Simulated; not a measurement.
# Run report: BaTiO3, single-point calculation

The run: single-point calculation of BaTiO3 (5 atoms in the cell). Method and program: DFT PBE, scalar-relativistic, plane waves, PAW, no spin polarisation.

The structure derives from an entry of the Crystallography Open Database. It belongs to a series of runs on one base structure; here: all atoms moved at random (sigma 0.1 A a component). Figures and captions count atoms from 1; the log counts them from 0 in places.

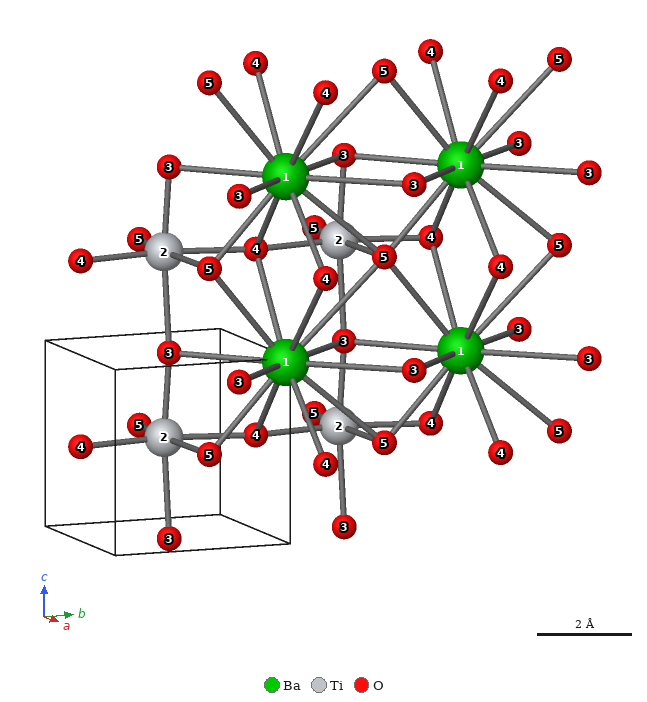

**Figure 1.** The structure (ball-and-stick view of the cell of the calculation, repeated 1 × 2 × 2, seen slightly off an axis; bonded neighbours outside the cell are drawn too; atoms are numbered from 1 in the order of the input). An atom can appear more than once, as a periodic image.

## Summary

```json
{"quantity": "outcome", "value": "converged"}
{"quantity": "space group (tolerance 0.01 Å)", "value": "P1 (1)"}
{"quantity": "electrons treated", "value": "40"}
{"quantity": "free energy", "value": "−10159.3994 eV"}
{"quantity": "Fermi energy", "value": "11.223 eV"}
{"quantity": "gap on the k-point mesh", "value": "2.28 eV"}
{"quantity": "pressure", "value": "4.51 GPa"}
{"quantity": "largest force (length of the vector)", "value": "1.237 eV/Å"}
{"quantity": "hardware", "value": "2 threads of Intel Xeon @ 2.50GHz (Skylake/Cascade Lake), 32 GiB of memory available, shared host"}
{"quantity": "wall time", "value": "26 s (CPU time 51 s)"}
{"quantity": "peak memory", "value": "0.71 GiB"}
```

## The input
```yaml
crystal:
  lattice:
    - [4.0192318615, 0.0, 0.0]
    - [0.0, 4.0192318615, 0.0]
    - [0.0, 0.0, 4.0192813204]
  atoms:
    - { symbol: Ba, position: [-0.028295361, -0.0144824415, -0.0276308469] }
    - { symbol: Ti, position: [0.48658807, 0.4833267386, 0.5238400855] }
    - { symbol: O, position: [0.5101923273, 0.5039901657, -0.0180313626] }
    - { symbol: O, position: [0.5104408294, -0.0023671215, 0.5083303715] }
    - { symbol: O, position: [0.0210741342, 0.5295326588, 0.5134917524] }
basis:
  ecutwfc: 420
kpoints:
  mp_grid: { grid: [8, 8, 8] }
hamiltonian:
  xc: pbe
scf:
  occupations: { method: gaussian, width: 0.05 }
output:
  forces: true
  stress: true
  eigenvalues: true
  write_density: true
  write_potential: true
  elf: true
  volumetric_format: npy
```

Command:
```bash
dft run input.yaml --threads 2 --pin off --max-ram 5120MiB --backend cpu --events-out ev --progress --plain --runs-dir out
```

## Output
```
Engine: dft, x86_64-unknown-linux-gnu
Pseudopotentials: kind: paw
Pseudopotential: Ba, paw, valence charge 10, recommended cutoff 420 eV (normal), Ba.paw
Pseudopotential: Ti, paw, valence charge 12, recommended cutoff 420 eV (normal), Ti.paw
Pseudopotential: O, paw, valence charge 6, recommended cutoff 420 eV (normal), O.paw
Functional definition: PBE
  parameter kappa = 0.804
  parameter beta = 0.06672455060314922
  exchange = pbe_x(kappa = kappa, mu = beta*pi^2/3)
  correlation = pbe_c(beta = beta)
Crystal: 5 atoms, lattice volume = 64.928 Å³
Basis set: ecut = 420 eV, 1309 PW (Γ), exchange–correlation on 54×54×54 points (8 copies of the dense FFT grid, shifted against one another)
Bands: 25, of which v1, the nominal top of the filled ones, is band 20 counted from 1 (19 counted from 0)
Symmetry: 1 space group operations
Space group: P1 (ITA 1), of the structure as read, at distance tolerance 4.0e-5 Å
k-points: 260 of 512 (time reversal used)
Non-local potential: Ba, projectors of the file, l = 0: 3, l = 1: 2, l = 2: 2, l = 3: 2
Non-local potential: Ti, projectors of the file, l = 0: 3, l = 1: 2, l = 2: 3, l = 3: 1
Non-local potential: O, projectors of the file, l = 0: 2, l = 1: 2, l = 2: 1
PAW form: soft (Blöchl's): semilocal exchange-correlation on the pseudo side does not see the compensation charge
PAW one-centre angular grid: Ba, 194 points (default); XC on 64 Gauss nodes
PAW one-centre angular grid: Ti, 590 points (default); XC on 64 Gauss nodes
PAW one-centre angular grid: O, 110 points (default); XC on 64 Gauss nodes
Initial density: superposition of atomic densities (neutral atoms: chi_scale 0, normalization atom), corrected by the library's trained network
Initial wavefunctions: pseudopotential atomic-orbital guess
Functional: x = pbe(κ = 0.804, μ = 0.2195149727645171), c = pbe(β = 0.06672455060314922)
SCF iter   1: F=—  HF=-10159.398984 eV  |F-HF|=—  |Δ(HF+E_count)|=         —  Δρ=1.54e-3  dr2=1.08e-3  ethr=1.77e-3  ⟨swp⟩=6.1  Hψ=32559  notcnv=0
preconditioner: auto → Resta (q_TF=auto, 2.517 Å⁻¹)  ε∞=5.7  [insulator: Δε(μ)=2.268 eV  Ē_g=12.003 eV  σ=0.050 eV  W_gap=1.00  n_scr=18 (ndim 8)  ℏωp=26.1 eV  f_vac=0.000  D(μ)=0.00/eV (n_scr^D=0)  ε∞_Penn≈5.7]
SCF iter   2: F=—  HF=-10159.399385 eV  |F-HF|=—  |Δ(HF+E_count)|=   4.01e-4  Δρ=7.82e-4  dr2=2.95e-4  ethr=2.69e-6  ⟨swp⟩=2.1  Hψ=13359  notcnv=0
SCF iter   3: F=—  HF=-10159.399571 eV  |F-HF|=—  |Δ(HF+E_count)|=   1.86e-4  Δρ=1.29e-4  dr2=1.75e-5  ethr=7.37e-7  ⟨swp⟩=2.9  Hψ=10200  notcnv=0
SCF iter   4: F=—  HF=-10159.399406 eV  |F-HF|=—  |Δ(HF+E_count)|=   1.65e-4  Δρ=5.67e-5  dr2=2.64e-6  ethr=4.37e-8  ⟨swp⟩=2.0  Hψ=11386  notcnv=0
SCF iter   5: F=—  HF=-10159.399406 eV  |F-HF|=—  |Δ(HF+E_count)|=   5.31e-8  Δρ=1.59e-5  dr2=1.21e-7  ethr=6.61e-9  ⟨swp⟩=2.9  Hψ=11569  notcnv=0
SCF iter   6: F=-10159.399406 eV  HF=-10159.399406 eV  |F-HF|=1.03e-9  |Δ(HF+E_count)|=   4.40e-8  Δρ=4.04e-6  dr2=5.83e-9  ethr=2.50e-10  ⟨swp⟩=11.7  Hψ=49614  notcnv=0
SCF 1 converged in 6 iterations: F = -10159.399406 eV  dr2 = 5.83e-9
  greatest PAW one-centre occupation: 0.999 electrons in one spin orbital (limit 2), on the Ti atom at site 1 (counted from 0), in its partial waves of l = 0
```

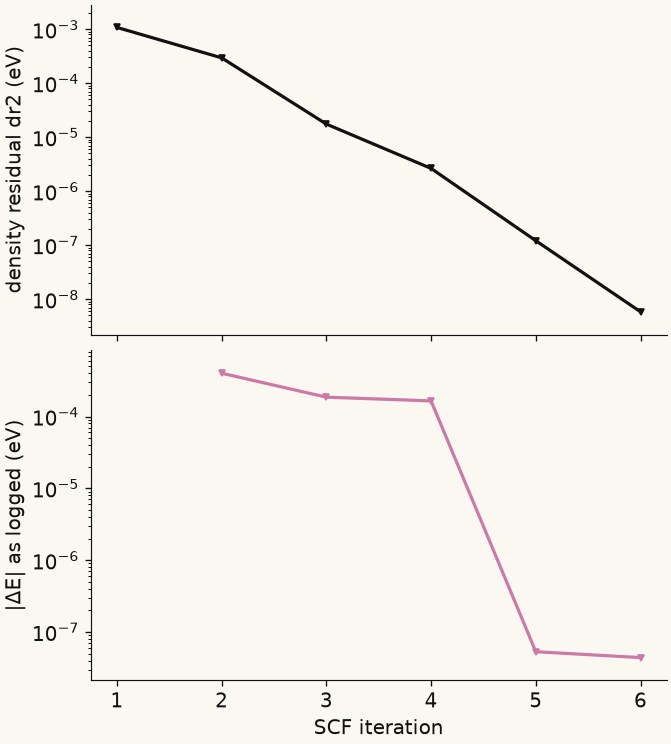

**Figure 2.** Convergence of the self-consistent field: density residual dr2 and size of the energy change against the SCF iteration. The residual falls at every step.

```
SCF converged after 6 iterations
Free energy (F): -10159.399406 eV
Harris-Foulkes:  -10159.399406 eV  (|F-HF|=1.03e-9)
Internal energy: -10159.399406 eV  (E = F + TS)
E sigma→0 (E₀):  -10159.399406 eV
Fermi energy:    11.222749 eV
--- Per-component energies (eV) ---
  E_band       = -146.819890
  E_kinetic    = 971.587623
  E_local      = -2148.988645  (includes V_loc(G=0)·N_el)
  E_nonlocal   = 204.076807
  E_hartree    = 841.277285
  E_xc         = -491.735139
  E_vxc        = -546.485957  (∫ρ·V_xc dr)
  E_paw        = -6744.974142  (= ΣΔE_a)
  E_vpaw       = -309.572602  (= ΣTr[D̂ρ^β])
  E_aug_tail   = 0.007388  (compensation charges beyond the density's cutoff)
  E_ewald      = -2790.650582
  E_smearing   = -0.000000  (= −TS)
  E_closure    = 0.000000  (closes the sum)
  Σ components = -10159.399406   (vs F -10159.399406, Δ=0.00e0)
--- Forces (eV/Å), atoms counted from 1 ---
  atom   1  Ba     0.67678500     0.25927709     1.00199305
  atom   2  Ti    -0.45029628     0.03628421    -0.36949027
  atom   3  O     -0.00020930    -0.29429548     0.50226205
  atom   4  O     -0.06340451     0.81054015    -0.51165810
  atom   5  O     -0.16285292    -0.81179315    -0.62311971
  max |Σ_I F_I| component: 2.20e-5 eV/Å
--- Stress (GPa, compression-positive) ---
        4.642885       0.834562       1.010955
        0.834562       3.020487       0.413414
        1.010956       0.413414       5.871491
  P = ⅓ Tr σ = 4.5116 GPa (45.116 kbar)
--- Band table (eV; the first three rows and the last of 260) ---
  k-point 0: bands = ["-46.2294", "-22.5213", "-22.4923", "-22.4544", "-14.5221", "-6.7152", "-6.1140", "-6.0104", "0.2608", "0.3013", "0.3299", "7.7624", "7.8433", "7.8715", "8.6786", "8.7723", "8.8991", "9.5740", "9.7109", "9.7213", "12.3649", "12.4591", "12.5891", "14.4159", "14.5287"]
  k-point 1: bands = ["-46.2293", "-22.5286", "-22.4920", "-22.4541", "-14.5053", "-6.7155", "-6.1117", "-6.0061", "0.2763", "0.3259", "0.3868", "7.5785", "7.7419", "7.8310", "8.5576", "8.5769", "8.8460", "9.3536", "9.6135", "9.6601", "12.4871", "12.6357", "12.6896", "14.4388", "14.8861"]
  k-point 2: bands = ["-46.2290", "-22.5461", "-22.4912", "-22.4533", "-14.4641", "-6.7678", "-6.0494", "-5.9928", "0.3264", "0.3718", "0.5253", "6.9755", "7.6457", "7.7105", "8.2687", "8.3465", "8.6169", "8.9231", "9.4189", "9.4814", "12.5734", "13.0645", "13.1959", "14.4405", "15.5523"]
  k-point 259: bands = ["-46.2270", "-22.5649", "-22.5355", "-22.4984", "-14.2596", "-5.9512", "-5.8920", "-5.8047", "-0.4050", "-0.3896", "-0.3151", "5.7452", "6.3666", "6.5190", "7.7155", "7.7927", "7.8787", "9.9524", "10.0108", "10.0806", "14.2932", "14.4400", "14.4937", "16.6985", "16.8255"]
```

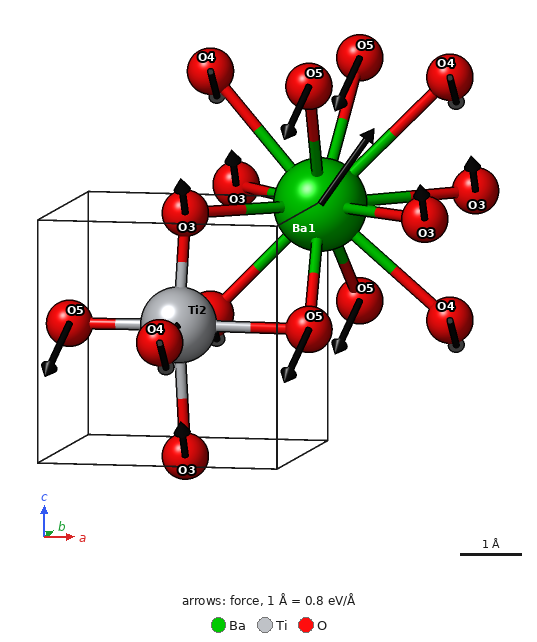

**Figure 3.** Forces on the atoms as black arrows (ball-and-stick view of the cell of the calculation, seen slightly off an axis; bonded neighbours outside the cell are drawn too; atoms are numbered from 1 in the order of the input). The largest act on Ba1 (1.24 eV/Å); O5 (1.04 eV/Å); O4 (0.96 eV/Å); Ti2 (0.58 eV/Å), among others. The geometry is not a stationary point of this energy.

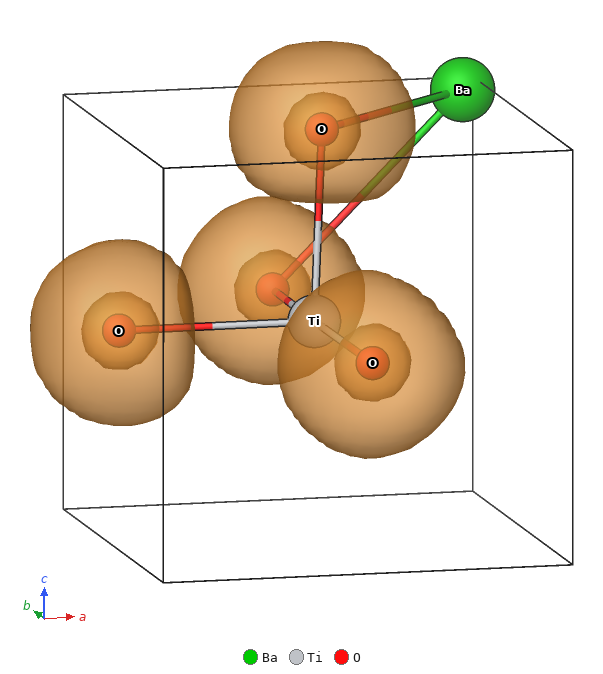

**Figure 4.** Isosurface of the ELF at 0.7 (orange), seen slightly off an axis. Core shells and regions of very low density are left out. Sticks mark near contacts. The outline is the cell set on symmetry axes. Profiles from the grid: Ti–O (1.85 Å): the ELF is about 0.25 at the midpoint. In a PAW calculation such maps are meaningful between the atoms, not at the nuclei.

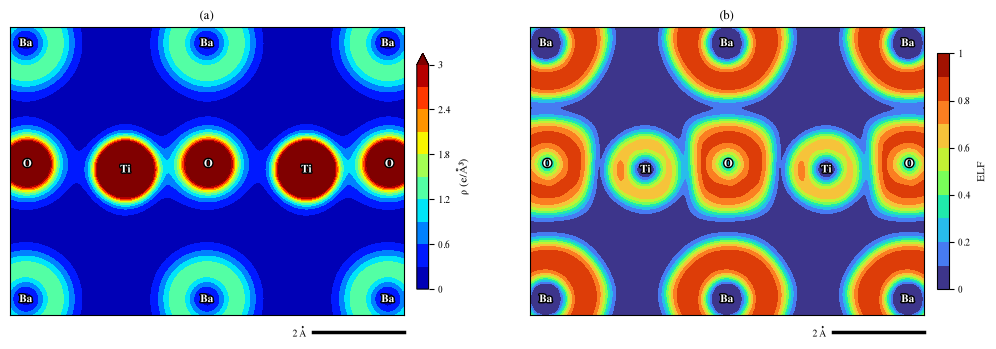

**Figure 5.** (a) valence pseudo-density; (b) electron localisation function on the (11̄0) plane of the conventional cell. Atoms in the plane: Ba, Ti and O. Ti–O (1.85 Å): ρ at the midpoint is about 0.95 e/Å³; the ELF is about 0.25 at the midpoint. Ba–O (2.68 Å): the density is about 0.26 e/Å³ at the midpoint, with its minimum of 0.23 e/Å³ about 1.5 Å from Ba; the ELF is about 0.15 at the midpoint (a contact without a shared pair). Away from the nuclei the density in this plane falls to 0.03 e/Å³ at its lowest. The strong features right at Ba and Ti lie inside the PAW spheres (semicore, d or f shells) and say nothing about bonding.
